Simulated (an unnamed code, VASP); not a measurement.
# GaN in two plane-wave programs

Wanted: the spread between two codes on one cell, functional and k mesh. The cell comes out of the VASP series on this material, whose earlier steps may have relaxed, scaled or displaced it; both programs get it as it stands.

Program: the unnamed code. Level of theory: plane waves, with VASP 6.6.1 beside it; relaxation of cell and atoms at LDA. Results are calculated unless marked as measured.

### Step 1. Starting point

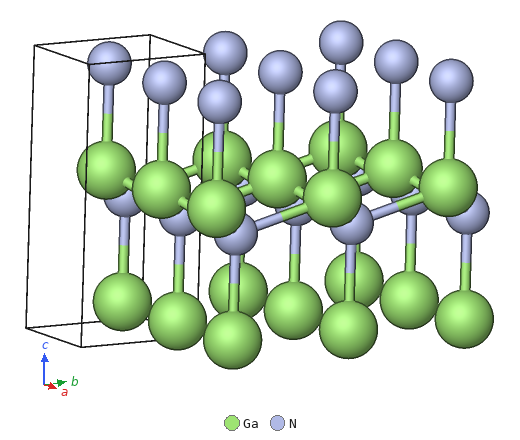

Start, viewed slightly off an axis; gallium green, nitrogen light blue. 3×3×1 cells are drawn.

### Step 2. The unnamed code: relaxation of cell and atoms, LDA

The unnamed code runs on its default PAW (the set named soft_2) files.

The relaxed volume is the usual yardstick between codes: its relative difference is about their pressure difference at one cell divided by the bulk modulus.

input.yaml

```yaml
crystal:
  lattice:
    - [3.1572199957, 0.0, 0.0]
    - [-1.5786099979, 2.7342327207, 0.0]
    - [0.0, 0.0, 5.1471547497]
  atoms:
    - { symbol: Ga, position: [0.66666667, 0.33333333, 0.5917878326] }
    - { symbol: Ga, position: [0.33333333, 0.66666667, 0.0917878326] }
    - { symbol: "N", position: [0.66666667, 0.33333333, 0.9682121674] }
    - { symbol: "N", position: [0.33333333, 0.66666667, 0.4682121674] }
hamiltonian:
  xc: lda
  pseudopotentials: { kind: paw }
kpoints:
  mp_grid: { grid: [8, 8, 4] }
scf:
  occupations: { method: gaussian, width: 0.03 }
relax:
  f_tol: 0.01
  max_steps: 60
  cell: { stress_tol: 0.05 }
output:
  forces: true
  stress: true
```

Command:

```bash
> dft run input.yaml --threads 4 --pin off --max-ram 9216MiB --backend cpu --events-out ev --progress --plain --runs-dir out
```

Numbers of over 12 decimals in the logs are rounded to 6 here.

The log of the run:

```text
Engine: dft, aarch64-unknown-linux-gnu
Pseudopotentials: kind: paw
Pseudopotential: Ga, paw, valence charge 13, recommended cutoff 420 eV (normal), Ga.paw
Pseudopotential: N, paw, valence charge 5, recommended cutoff 420 eV (normal), N.paw
Functional definition: SPW92
  exchange = slater_x
  correlation = pw_c
Crystal: 4 atoms, lattice volume = 44.433 Å³
Basis set: ecut = 420 eV, 869 PW (Γ)
Bands: 22, of which v1, the nominal top of the filled ones, is band 18 counted from 1 (17 counted from 0)
Symmetry: 12 space group operations
Space group: P63mc (ITA 186), of the structure as read, at distance tolerance 3.5e-5 Å
k-points: 30 of 256 (time reversal used)
Non-local potential: Ga, projectors of the file, l = 0: 2, l = 1: 2, l = 2: 3, l = 3: 1
Non-local potential: N, projectors of the file, l = 0: 2, l = 1: 2, l = 2: 1
PAW form: soft (Blöchl's): semilocal exchange-correlation on the pseudo side does not see the compensation charge
PAW frozen core: Ga, regenerated for the run's functional, and the local potential with it (the file was generated under x = pbe(κ = 0.804, μ = 0.219515), c = pbe(β = 0.066725))
PAW frozen core: N, regenerated for the run's functional, and the local potential with it (the file was generated under x = pbe(κ = 0.804, μ = 0.219515), c = pbe(β = 0.066725))
PAW one-centre angular grid: Ga, 590 points (default); XC on 64 Gauss nodes
PAW one-centre angular grid: N, 110 points (default); XC on 64 Gauss nodes
Initial density: superposition of atomic densities (neutral atoms: chi_scale 0, normalization atom), corrected by the library's trained network
Initial wavefunctions: pseudopotential atomic-orbital guess
Functional: x = slater, c = lda
SCF iter   1: F=—  HF=-8164.210776 eV  |F-HF|=—  |Δ(HF+E_count)|=         —  Δρ=1.35e-2  dr2=7.63e-2  ethr=1.77e-3  ⟨swp⟩=5.5  Hψ=2690  notcnv=0
preconditioner: auto → Resta (q_TF=auto, 2.634 Å⁻¹)  ε∞=5.0  [insulator: Δε(μ)=1.991 eV  Ē_g=16.677 eV  σ=0.030 eV  W_gap=1.00  n_scr=22 (ndim 8)  ℏωp=33.4 eV  f_vac=0.007  D(μ)=0.00/eV (n_scr^D=0)  ε∞_Penn≈5.0]
SCF iter   2: F=—  HF=-8164.189102 eV  |F-HF|=—  |Δ(HF+E_count)|=   2.17e-2  Δρ=3.61e-3  dr2=3.40e-3  ethr=2.12e-4  ⟨swp⟩=2.3  Hψ=1233  notcnv=0
SCF iter   3: F=—  HF=-8164.188164 eV  |F-HF|=—  |Δ(HF+E_count)|=   9.38e-4  Δρ=1.61e-3  dr2=5.44e-4  ethr=9.45e-6  ⟨swp⟩=1.3  Hψ=678  notcnv=0
SCF iter   4: F=—  HF=-8164.187981 eV  |F-HF|=—  |Δ(HF+E_count)|=   1.83e-4  Δρ=1.47e-4  dr2=4.96e-6  ethr=1.51e-6  ⟨swp⟩=2.4  Hψ=1194  notcnv=0
SCF iter   5: F=—  HF=-8164.187984 eV  |F-HF|=—  |Δ(HF+E_count)|=   2.29e-6  Δρ=6.52e-5  dr2=1.40e-6  ethr=1.38e-8  ⟨swp⟩=2.0  Hψ=1196  notcnv=0
SCF iter   6: F=-8164.187983 eV  HF=-8164.187983 eV  |F-HF|=1.14e-9  |Δ(HF+E_count)|=   8.90e-7  Δρ=1.28e-5  dr2=8.12e-8  ethr=2.78e-10  ⟨swp⟩=3.0  Hψ=2967  notcnv=0
SCF 1 converged in 6 iterations: F = -8164.187983 eV  dr2 = 8.12e-8
  greatest PAW one-centre occupation: 0.996 electrons in one spin orbital (limit 2), on the Ga atom at site 0 (counted from 0), in its partial waves of l = 2
relax step   1: F+E_penalty+E_count = -8164.18798270 eV  Δ(F+E_penalty+E_count) = +0.000e0 eV  max|allowed force component| = 1.837e-4 eV/Å  Δτ_max = 0.0000 Å  P = -1.040 GPa  Ω = 44.433 Å³  (6 SCF iters, dr2 threshold 1.00e-7 eV, accepted)
[...]
relax step   2: F+E_penalty+E_count = -8164.18916208 eV  Δ(F+E_penalty+E_count) = -1.179e-3 eV  max|allowed force component| = 3.849e-4 eV/Å  Δτ_max = 0.0000 Å  P = -0.413 GPa  Ω = 44.298 Å³  energy of the carried Pulay correction = +5.641e-4 eV  (4 SCF iters, dr2 threshold 4.00e-7 eV, accepted)
[...]
relax step   3: F+E_penalty+E_count = -8164.18964689 eV  Δ(F+E_penalty+E_count) = -4.848e-4 eV  max|allowed force component| = 5.593e-4 eV/Å  Δτ_max = 0.0000 Å  P = +0.003 GPa  Ω = 44.209 Å³  energy of the carried Pulay correction = +9.345e-4 eV  (4 SCF iters, dr2 threshold 4.00e-7 eV, accepted)
[...]
relax step   4: F+E_penalty+E_count = -8164.18888032 eV  Δ(F+E_penalty+E_count) = +7.666e-4 eV  max|allowed force component| = 5.078e-4 eV/Å  Δτ_max = 0.0000 Å  P = -0.025 GPa  Ω = 44.209 Å³  stress off target by 3.31e-2 GPa  SCF on the basis re-selected at this cell (its energy is not comparable with the rows above)  (6 SCF iters)
basis re-selected at this cell: Δ(F+E_penalty+E_count) = +7.666e-4 eV, ΔP = -0.028 GPa vs the last step (what re-selecting the basis moved, of the pressure what is left beyond the Pulay correction that the steps carried, after the strain that the cell walked since its last selection, with what the two solves' SCF thresholds leave and, on support functions, any second-order correction that the steps lacked; it is no m [...]
SCF converged after 6 iterations
Free energy (F): -8164.188880 eV
Harris-Foulkes:  -8164.188880 eV  (|F-HF|=9.09e-13)
Internal energy: -8164.188880 eV  (E = F + TS)
E sigma→0 (E₀):  -8164.188880 eV
Fermi energy:    10.902743 eV
--- Per-component energies (eV) ---
  E_band       = -8.966158
  E_kinetic    = 496.111320
  E_local      = -3859.188738  (includes V_loc(G=0)·N_el)
  E_nonlocal   = 955.470235
  E_hartree    = 1774.977552
  E_xc         = -256.471587
  E_vxc        = -269.435976  (∫ρ·V_xc dr)
  E_paw        = -4070.218695  (= ΣΔE_a)
  E_vpaw       = -881.878051  (= ΣTr[D̂ρ^β])
  E_aug_tail   = 0.000033  (compensation charges beyond the density's cutoff)
  E_ewald      = -3208.486048
  E_core_change = 3.617048  (= ΣΔE_core)
  E_smearing   = -0.000000  (= −TS)
  E_closure    = 0.000000  (closes the sum)
  Σ components = -8164.188880   (vs F -8164.188880, Δ=0.00e0)
--- Forces (eV/Å), atoms counted from 1 ---
  atom   1  Ga     0.00000000    -0.00000000     0.00050715
  atom   2  Ga     0.00000000     0.00000000     0.00050715
  atom   3  N     -0.00000000    -0.00000000    -0.00050835
  atom   4  N      0.00000000     0.00000000    -0.00050835
  max |Σ_I F_I| component: 2.41e-6 eV/Å
--- Stress (GPa, compression-positive) ---
       -0.021044       0.000000       0.000000
        0.000000      -0.021044       0.000000
        0.000000       0.000000      -0.033100
  P = ⅓ Tr σ = -0.0251 GPa (-0.251 kbar)
--- Relaxed structure (3 steps of the walk, 3 accepted, 1 SCFs on fresh bases) ---
  F+E_penalty+E_count = -8164.18888032 eV   max|allowed force component| = 5.078e-4 eV/Å   (the final SCF, on the basis selected at the relaxed cell)
  cell:  # Å, volume = 44.2088 Å³
    - [3.151878, 2.8818721658325425e-11, 0]
    - [-1.575939, 2.729607, 0]
    - [0, 0, 5.138533]
  atoms:
    - { symbol: Ga, position: [0.666667, 0.333333, 0.591792] }
    - { symbol: Ga, position: [0.333333, 0.666667, 0.091792] }
    - { symbol: N, position: [0.666667, 0.333333, 0.968208] }
    - { symbol: N, position: [0.333333, 0.666667, 0.468208] }
```

Elapsed: 3.4 s, on 4 threads of Arm Neoverse V1, shared host; peak memory 0.35 GiB; 11 s of CPU time.

### Step 3. VASP: relaxation of cell and atoms, LDA

The same cell, functional (in two slightly different forms), mesh and smearing now go to VASP, with its own data sets and cutoff.

Lines of VASP's logs that name or quote its potential files are left out.

INCAR

```
SYSTEM = GaN
PREC = Accurate
ENCUT = 560
EDIFF = 1E-07
NELM = 100
ISMEAR = 0
SIGMA = 0.03
LREAL = .FALSE.
ALGO = Normal
GGA = CA
NBANDS = 24
LORBIT = 11
LWAVE = .FALSE.
LCHARG = .FALSE.
KPAR = 8
IBRION = 2
NSW = 50
ISIF = 3
EDIFFG = -0.003
```

POSCAR

```
GaN
1.0
    3.1572199957      0.0000000000      0.0000000000
   -1.5786099979      2.7342327207      0.0000000000
    0.0000000000      0.0000000000      5.1471547497
Ga N
2 2
Direct
    0.6666666700      0.3333333300      0.5917878326
    0.3333333300      0.6666666700      0.0917878326
    0.6666666700      0.3333333300      0.9682121674
    0.3333333300      0.6666666700      0.4682121674
```

KPOINTS

```
Automatic mesh
0
Gamma
8 8 4
0 0 0
```

Potentials, in the order of the species: Ga_d and N (LDA family, release 64).

Command:

```bash
> mpirun -np 8 vasp_std
```

The log of the run:

```text
[banner, memory and clock lines left out]
running    8 mpi-ranks, on    1 nodes
 distrk:  each k-point on    1 cores,    8 groups
 distr:  one band on    1 cores,    1 groups

 POSCAR found type information on POSCAR GaN
 POSCAR found :  2 types and       4 ions
|                                                                             |
|           W    W    AA    RRRRR   N    N  II  N    N   GGGG   !!!           |
|           W    W   A  A   R    R  NN   N  II  NN   N  G    G  !!!           |
|           W    W  A    A  R    R  N N  N  II  N N  N  G       !!!           |
|           W WW W  AAAAAA  RRRRR   N  N N  II  N  N N  G  GGG   !            |
|           WW  WW  A    A  R   R   N   NN  II  N   NN  G    G                |
|           W    W  A    A  R    R  N    N  II  N    N   GGGG   !!!           |
|                                                                             |
|     For optimal performance we recommend to set                             |
|       NCORE = 2 up to number-of-cores-per-socket                            |
|     NCORE specifies how many cores store one orbital (NPAR=cpu/NCORE).      |
|     This setting can greatly improve the performance of VASP for DFT.       |
|     The default, NCORE=1 might be grossly inefficient on modern             |
|     multi-core architectures or massively parallel machines. Do your        |
|     Unfortunately you need to use the default for GW and RPA                |
|     calculations (for HF NCORE is supported but not extensively tested      |
|     yet).                                                                   |
|                                                                             |

 LDA part: xc-table for (Slater(with rela. corr.)+CA(PZ))
 , standard interpolation
 POSCAR, INCAR and KPOINTS ok, starting setup
 FFT: planning ... GRIDC
 FFT: planning ... GRID_SOFT
 FFT: planning ... GRID
 WAVECAR not read
 entering main loop
       N       E                     dE             d eps       ncg     rms          rms(c)
DAV:   1     0.279926893514E+03    0.27993E+03   -0.18863E+04  1544   0.296E+03
DAV:   2     0.308421602744E+01   -0.27684E+03   -0.26572E+03  1584   0.536E+02
DAV:   3    -0.309389949458E+02   -0.34023E+02   -0.33739E+02  1720   0.147E+02
DAV:   4    -0.320404669296E+02   -0.11015E+01   -0.10994E+01  1776   0.290E+01
DAV:   5    -0.320597930801E+02   -0.19326E-01   -0.19317E-01  1704   0.358E+00    0.108E+01
DAV:   6    -0.279334721644E+02    0.41263E+01   -0.12775E+01  2480   0.550E+01    0.313E+00
DAV:   7    -0.279706468482E+02   -0.37175E-01   -0.13816E+00  1544   0.905E+00    0.258E+00
DAV:   8    -0.279325396876E+02    0.38107E-01   -0.28057E-01  2440   0.622E+00    0.112E+00
DAV:   9    -0.279094620827E+02    0.23078E-01   -0.84623E-02  2424   0.467E+00    0.327E-01
DAV:  10    -0.279102349610E+02   -0.77288E-03   -0.56231E-03  1584   0.593E-01    0.124E-01
DAV:  11    -0.279099967266E+02    0.23823E-03   -0.13225E-03  2256   0.666E-01    0.438E-02
DAV:  12    -0.279100117421E+02   -0.15016E-04   -0.14109E-04  1536   0.780E-02    0.559E-02
DAV:  13    -0.279100175953E+02   -0.58531E-05   -0.37831E-06  2152   0.142E-02    0.664E-02
DAV:  14    -0.279100069821E+02    0.10613E-04   -0.53452E-06  1816   0.346E-02    0.489E-02
DAV:  15    -0.279100027788E+02    0.42034E-05   -0.28420E-06  2280   0.151E-02    0.395E-02
DAV:  16    -0.279099988165E+02    0.39623E-05   -0.25229E-06  1752   0.158E-02    0.280E-02
DAV:  17    -0.279099954865E+02    0.33300E-05   -0.67201E-06  2392   0.251E-02    0.937E-03
DAV:  18    -0.279099951477E+02    0.33874E-06   -0.13795E-06  2264   0.108E-02    0.340E-03
DAV:  19    -0.279099950944E+02    0.53305E-07   -0.15843E-07  1040   0.377E-03
   1 F= -.27909995E+02 E0= -.27909995E+02  d E =-.279100E+02
[...]
2 F= -.27909995E+02 E0= -.27909995E+02  d E =-.334888E-06
[...]
3 F= -.27909997E+02 E0= -.27909997E+02  d E =-.188724E-05
[...]
4 F= -.27909996E+02 E0= -.27909996E+02  d E =-.116002E-05
 curvature:  -0.02 expect dE=-0.540E-06 dE for cont linesearch -0.510E-06
 ZBRENT: bisectioning
 opt :   0.7016  next Energy=   -27.909999 (dE=-0.358E-05)
 bond charge predicted
       N       E                     dE             d eps       ncg     rms          rms(c)
DAV:   1    -0.279099978164E+02   -0.15312E-05   -0.18694E-05  1704   0.951E-02    0.661E-03
DAV:   2    -0.279099968915E+02    0.92491E-06   -0.27398E-06  1864   0.397E-02    0.303E-03
DAV:   3    -0.279099966693E+02    0.22218E-06   -0.51593E-07  1824   0.157E-02    0.661E-04
DAV:   4    -0.279099966630E+02    0.63092E-08   -0.10853E-07   784   0.274E-03
   5 F= -.27909997E+02 E0= -.27909997E+02  d E =-.156854E-05
 curvature:  -0.08 expect dE=-0.528E-07 dE for cont linesearch -0.313E-07
 trial: gam=-0.14365 g(F)=  0.201E-07 g(S)=  0.617E-06 ort = 0.154E-05 (trialstep = 0.940E+00)
 search vector abs. value=  0.325E-06
 reached required accuracy - stopping structural energy minimisation
```

Parts of OUTCAR (step 3):

```text
ion  position               nearest neighbor table
   1  0.667  0.333  0.592-   4 1.93   4 1.93   4 1.93   3 1.94
   2  0.333  0.667  0.092-   3 1.93   3 1.93   3 1.93   4 1.94
   3  0.667  0.333  0.968-   2 1.93   2 1.93   2 1.93   1 1.94
   4  0.333  0.667  0.468-   1 1.93   1 1.93   1 1.93   2 1.94

  LATTYP: Found a hexagonal cell.
 ALAT       =     3.1572199957
 C/A-ratio  =     1.6302806763

 Subroutine GETGRP returns: Found 12 space group operations
 (whereof  6 operations were pure point group operations)

The static configuration has the point symmetry C_3v.
 The point group associated with its full space group is C_6v.

 Found     30 irreducible k-points:

   k-points           NKPTS =     30   k-points in BZ     NKDIM =     30   number of bands    NBANDS=     24

   dimension x,y,z NGX =    24 NGY =   24 NGZ =   40
   dimension x,y,z NGXF=    48 NGYF=   48 NGZF=   80

   ENCUT  =  560.0 eV  41.16 Ry    6.42 a.u.   6.09  6.09  9.93*2*pi/ulx,y,z

   NELECT =      36.0000    total number of electrons

 k-points in reciprocal lattice and weights: Automatic mesh
   0.00000000  0.00000000  0.00000000       0.004
   0.12500000  0.00000000  0.00000000       0.023
   0.25000000  0.00000000  0.00000000       0.023
   0.37500000  0.00000000  0.00000000       0.023
   0.50000000  0.00000000  0.00000000       0.012
   0.12500000  0.12500000  0.00000000       0.023
   0.25000000  0.12500000  0.00000000       0.047
   0.37500000  0.12500000  0.00000000       0.047
   0.25000000  0.25000000  0.00000000       0.023
[...]
0.25000000  0.25000000  0.50000000       0.023
   0.37500000  0.25000000  0.50000000       0.023

 average (electrostatic) potential at core
       1 -64.4165       2 -64.4165       3 -61.6762       4 -61.6762

 E-fermi :   5.5759

 k-point     1 :       0.0000    0.0000    0.0000
  band No.  band energies     occupation
    ...
     14       4.3014      2.00000
     15       4.3014      2.00000
     16       5.3262      2.00000
     17       5.3788      2.00000
     18       5.3788      2.00000
     19       7.4872      0.00000
     20       9.7252      0.00000
     21      14.5644      0.00000
     22      15.2485      0.00000
     23      15.2485      0.00000
    ...

 k-point     2 :       0.1250    0.0000    0.0000
  band No.  band energies     occupation
    ...
     14       3.2146      2.00000
     15       3.9771      2.00000
     16       4.2418      2.00000
     17       5.1629      2.00000
     18       5.2332      2.00000
     19       8.4873      0.00000
     20      10.5862      0.00000
     21      13.9715      0.00000
     22      14.4894      0.00000
     23      15.6380      0.00000
    ...

 k-point     3 :       0.2500    0.0000    0.0000
  band No.  band energies     occupation
    ...
     14       1.2384      2.00000
     15       2.4905      2.00000
     16       3.3075      2.00000
     17       4.6245      2.00000
     18       4.8585      2.00000
     19       9.7704      0.00000
     20      11.3500      0.00000
     21      12.7010      0.00000
     22      13.8991      0.00000
     23      15.5558      0.00000
    ...

  Total        0.0028624      0.0028624      0.0058965     -0.0000000      0.0000000      0.0000000
  in kB        0.1031815      0.1031815      0.2125493     -0.0000000      0.0000000      0.0000000
  external PRESSURE =       0.1396374 kB  Pullay stress =       0.0000000 kB

  energy-cutoff  :      560.00
  volume of cell :       44.45
      direct lattice vectors                 reciprocal lattice vectors
     3.157611421 -0.000000000 -0.000000000     0.316695080  0.182843989  0.000000000
    -1.578805710  2.734571705  0.000000000     0.000000000  0.365687979  0.000000000
     0.000000000  0.000000000  5.147519488     0.000000000  0.000000000  0.194268327

 POSITION                                       TOTAL-FORCE (eV/Angst)
 -----------------------------------------------------------------------------------
      1.57881      0.91152      3.04628         0.000000     -0.000000     -0.000323
     -0.00000      1.82305      0.47252        -0.000000      0.000000     -0.000323
      1.57881      0.91152      4.98385         0.000000     -0.000000      0.000323
     -0.00000      1.82305      2.41009        -0.000000      0.000000      0.000323
 -----------------------------------------------------------------------------------
    total drift:                               -0.000011      0.000006     -0.000485

  FREE ENERGIE OF THE ION-ELECTRON SYSTEM (eV)
  ---------------------------------------------------
  free  energy   TOTEN  =       -27.9099966630 eV

  energy  without entropy=      -27.9099966630  energy(sigma->0) =      -27.90999666

 reached required accuracy - stopping structural energy minimisation

 total charge
# of ion       s       p       d       tot
------------------------------------------
    1        0.801   0.942  10.195  11.939
    2        0.801   0.942  10.195  11.939
    3        1.207   2.511   0.000   3.718
    4        1.207   2.511   0.000   3.718
--------------------------------------------------
tot          4.016   6.906  20.390  31.312

[... 3 further parts left out ...]
```

### Step 4. Side by side

Known differences besides the PAW data sets themselves: the two LDA forms differ slightly; both relaxations stop at a tolerance, which leaves soft axes loose, and VASP keeps its plane-wave basis; the cutoff is 420 eV in the unnamed code and 560 eV in VASP; the unnamed code makes its cores anew for this functional, VASP keeps those of its LDA data sets; the unnamed code adds a Pulay correction to the stress that steers its cell, VASP none. Total energies have different zeros and are not compared.

Compared:

```
                                         quantity  unnamed  VASP  difference
                                      volume (Å³)   44.21  44.45     -0.54 %
edge a after relaxation, in the typed setting (Å)   3.152  3.158     -0.18 %
edge c after relaxation, in the typed setting (Å)   5.138  5.147     -0.17 %
```

The walks stopped with -0.03 GPa left in the unnamed code and 0.01 GPa in VASP; each walk ends within a tolerance, so the volume difference is uncertain by about these residues over the bulk modulus, most in soft cells.

### Step 5. Outcome

```yaml
difference_in_volume_relaxation_of_cell_and_atoms_lda: -0.54 %
```

What this shows: The difference in volume is -0.54 % (relaxation of cell and atoms, LDA), within the 1.2 % picked in this series as the mark of a large difference, as far as the stopping tolerances let one tell. How closely two codes agree says nothing of how well the functional describes the real material.

[Lines on the potential files, build, host, timing and source positions are cut from VASP's logs without a mark.]

[Logs are printed without paths, hosts, clocks, repeated set-up lines and the standing remarks that a program may print on its own settings, such as how far it seeks lower states.]

[Hosts, paths, dates, database ids (printed as entryN), source tags and the programs' standing remarks are cut or masked in the printed files.]
